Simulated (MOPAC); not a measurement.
**AM1 run of C2H7N (dimethylamine)**

Aim: a structure relaxation of C2H7N (dimethylamine). 

Program for the calculation: MOPAC 23.2.5.

7 further runs of the same task are left out: 7 set aside as unsound or not needed.

**The experiment to reproduce.**

NIST CCCBDB quotes, for the gas: dipole moment 1.03 D.

From Active Thermochemical Tables, for the gas at 298.15 K: heat of formation -3.8 kcal/mol.

The runs below are set against these values where they give the same quantity.

### 1 The system as given

The species is C2H7N (10 atoms), meant as a singlet with charge 0. SMILES: `CNC`. All atoms were displaced at random from a relaxed shape. The run starts from this shape.

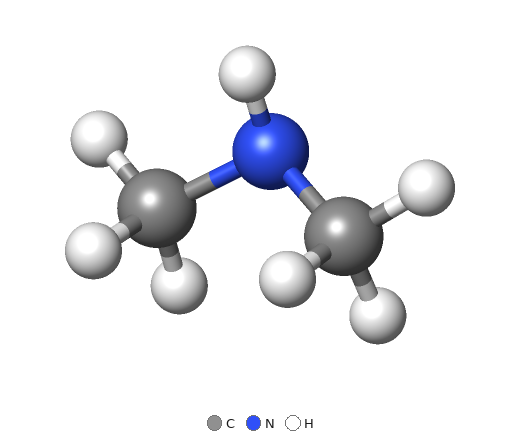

The structure, seen from a chosen angle (carbon grey, nitrogen blue, hydrogen white).

### 2 A structure relaxation at AM1

job.mop

```
DISP BONDS GNORM=0.01 SINGLET CYCLES=300 GRADIENTS AM1 AUX(PRECISION=6) THREADS=1
C2H7N charge 0
CNC
C     -0.862067     0.411480    -0.739653
N     -0.468552    -0.177346     0.504400
C      0.926553    -0.515079     0.553509
H     -1.913658     0.704302    -0.716202
H     -0.732031    -0.320180    -1.547078
H     -0.243338     1.300302    -1.017866
H     -0.677593     0.466067     1.254734
H      1.167240    -1.300155    -0.172552
H      1.212887    -0.865967     1.539205
H      1.611062     0.376276     0.313883
```

Run with:

```console
$ mopac job.mop
```

job.out:

```text
MOPAC v23.2.5
AM1 CALCULATION RESULTS
[...]
 *  GNORM      - EXIT WHEN GRADIENT NORM DROPS BELOW 0.010
[...]
           Empirical Formula: C2 H7 N  =    10 atoms
      MOLECULAR POINT GROUP   :   Cs
[...]
 CYCLE:     1 TIME:   0.008 TIME LEFT:  2.00D  GRAD.:    66.822 HEAT: -3.504394
[...]
 CYCLE:    54 TIME:   0.000 TIME LEFT:  2.00D  GRAD.:     0.013 HEAT: -5.665977
[...]
     SCF FIELD WAS ACHIEVED
[...]
                              SUM =         -5.66598 KCAL/MOL = FINAL HEAT OF FORMATION
          TOTAL ENERGY            =       -559.59664 EV
          ELECTRONIC ENERGY       =      -1718.60380 EV
          CORE-CORE REPULSION     =       1159.00716 EV
          COSMO AREA              =         92.20 SQUARE ANGSTROMS
          COSMO VOLUME            =         74.60 CUBIC ANGSTROMS
          GRADIENT NORM           =          0.01281          =       0.00405 PER ATOM
          IONIZATION POTENTIAL    =          9.385310 EV
          HOMO LUMO ENERGIES (EV) =         -9.385  3.480
          NO. OF FILLED LEVELS    =         10
          MOLECULAR WEIGHT        =         45.0840         POINT GROUP:  Cs
[...]
                             CARTESIAN COORDINATES
   1    C       -0.866387825     0.410169067    -0.753261580
   2    N       -0.446065258    -0.142657731     0.505984363
   3    C        0.942606629    -0.512627010     0.557562470
   4    H       -1.959772527     0.652930321    -0.693747246
   5    H       -0.711434006    -0.354676469    -1.559280919
   6    H       -0.309848522     1.343233892    -1.047627567
   7    H       -0.672258636     0.481772283     1.257639209
   8    H        1.141167220    -1.299595087    -0.216980017
   9    H        1.164570481    -0.940930824     1.570105493
  10    H        1.647815063     0.344658975     0.371093774
           Empirical Formula: C2 H7 N  =    10 atoms
[...]
              NET ATOMIC CHARGES AND DIPOLE CONTRIBUTIONS
  ATOM NO.   TYPE          CHARGE      No. of ELECS.   s-Pop       p-Pop
    1          C          -0.125024        4.1250     1.23029     2.89474
    2          N          -0.307855        5.3079     1.57937     3.72849
    3          C          -0.125014        4.1250     1.23029     2.89473
    4          H           0.081746        0.9183     0.91825
    5          H           0.082893        0.9171     0.91711
    6          H           0.037808        0.9622     0.96219
    7          H           0.153000        0.8470     0.84700
    8          H           0.082899        0.9171     0.91710
    9          H           0.081749        0.9183     0.91825
   10          H           0.037797        0.9622     0.96220
 DIPOLE           X         Y         Z       TOTAL
 POINT-CHG.     0.222     0.161    -0.192     0.335
 HYBRID         0.425     0.871     0.026     0.970
 SUM            0.647     1.032    -0.166     1.229
[...]
 * JOB ENDED NORMALLY *
[...]
```

Wall time 0.1 s (1 thread of Arm Neoverse V1, shared host).

Steps, from the record of the run:

```tsv
step	energy from the first frame kept (eV)	largest force (eV/Å)
0	0.0000	1.5669
3	-0.0813	0.3357
6	-0.0880	0.1916
9	-0.0908	0.1110
12	-0.0920	0.0298
15	-0.0924	0.0264
18	-0.0928	0.0185
21	-0.0931	0.0203
24	-0.0936	0.0202
27	-0.0937	0.0038
30	-0.0937	0.0018
33	-0.0937	0.0028
36	-0.0937	0.0070
39	-0.0937	0.0009
42	-0.0937	0.0010
45	-0.0937	0.0005
48	-0.0937	0.0003
51	-0.0937	0.0005
53	-0.0937	0.0003
```

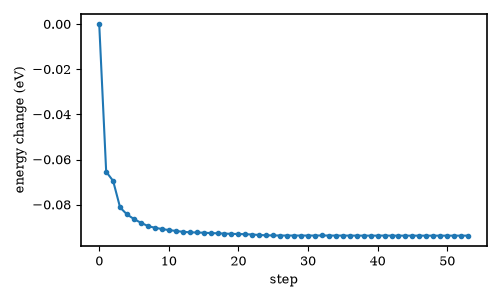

Energy along the run.

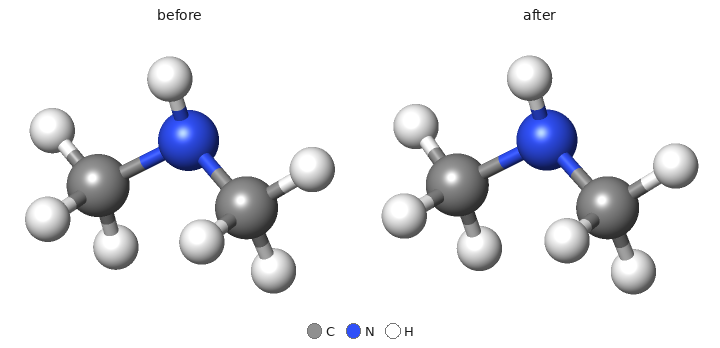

Before and after, at one scale.

After the run. Bond lengths: C1–N2 1.438 Å, N2–C3 1.438 Å, C1–H4 1.122 Å, C1–H5 1.122 Å, C1–H6 1.126 Å, N2–H7 1.003 Å, C3–H8 1.122 Å, C3–H9 1.122 Å, C3–H10 1.126 Å. Some angles: C1–N2–C3 114.4°, C1–N2–H7 110.5°, C3–N2–H7 110.6°, N2–C1–H4 108.8°, N2–C1–H5 109.1°, N2–C1–H6 113.8°, N2–C3–H8 109.1°, N2–C3–H9 108.8°, N2–C3–H10 113.8°, H4–C1–H5 108.7°.

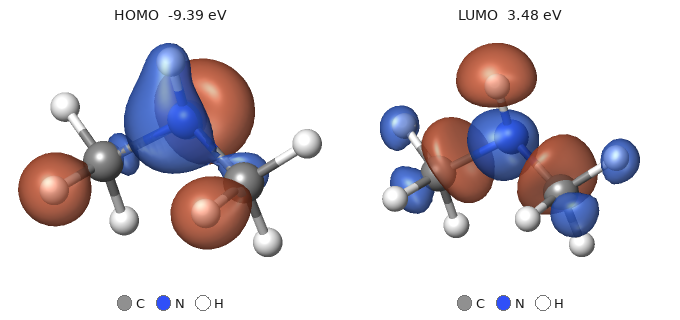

Frontier orbitals of this run, surfaces at ±0.2 Å^-3/2.

### 3 What came out

Level: AM1.

```
               quantity          value
total energy at the end   -20.56480 Eh
          dipole moment         1.23 D
            HOMO energy       -9.38 eV
            LUMO energy        3.48 eV
          HOMO–LUMO gap       12.87 eV
      heat of formation  -5.7 kcal/mol
```

What this shows: At the final geometry: Bond lengths: C1–N2 1.438 Å, N2–C3 1.438 Å, C1–H4 1.122 Å, C1–H5 1.122 Å, C1–H6 1.126 Å, N2–H7 1.003 Å, C3–H8 1.122 Å, C3–H9 1.122 Å, C3–H10 1.126 Å. Some angles: C1–N2–C3 114.4°, C1–N2–H7 110.5°, C3–N2–H7 110.6°, N2–C1–H4 108.8°, N2–C1–H5 109.1°, N2–C1–H6 113.8°, N2–C3–H8 109.1°, N2–C3–H9 108.8°, N2–C3–H10 113.8°, H4–C1–H5 108.7°. The optimisation took 53 steps and changed the energy by -0.094 eV. The measured dipole moment is 1.03 D (NIST CCCBDB); the computed value is 0.20 D (19 %) too high. The measured heat of formation at 298 K is -3.8 kcal/mol (Active Thermochemical Tables); the method is off by -1.9 kcal/mol.
